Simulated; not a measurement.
# Which axis? Three views of KGa₃

KGa₃ (space group I4̄m2, No. 119), with a = 6.355 Å and c = 14.945 Å. The picture shows the structure after relaxing cell and atoms with PBE.

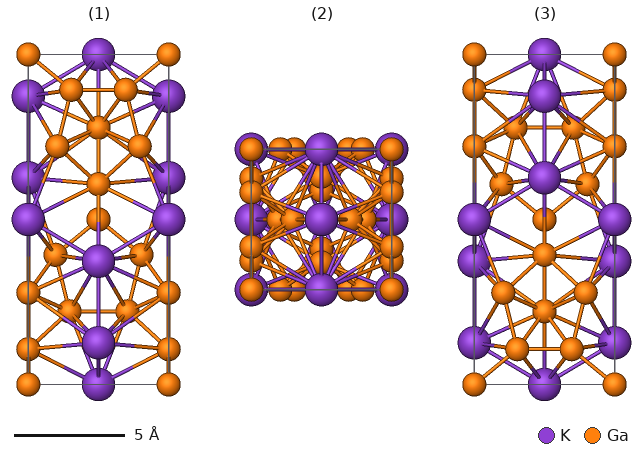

## Read from the plot

1. Which panel looks down c?

## Answers

1. Panel (2). Down c the outline of a tetragonal cell is a square, 6.36 Å on a side. The other two show rectangles of 6.36 by 14.94 Å.

Atoms that lie behind one another merge in such a view: the 47 balls drawn show at 29 places down a, 29 places down b and 33 places down c.

The structure is taken as given: this run doesn't tell whether it is the form that the compound takes at room conditions.

Run time: 4.5 min on 1 thread of AMD EPYC 9R45 (Zen 5), shared host (cell relaxation, PBE, KGa3, 12 atoms, k-mesh 9×9×9, cutoff 420 eV).
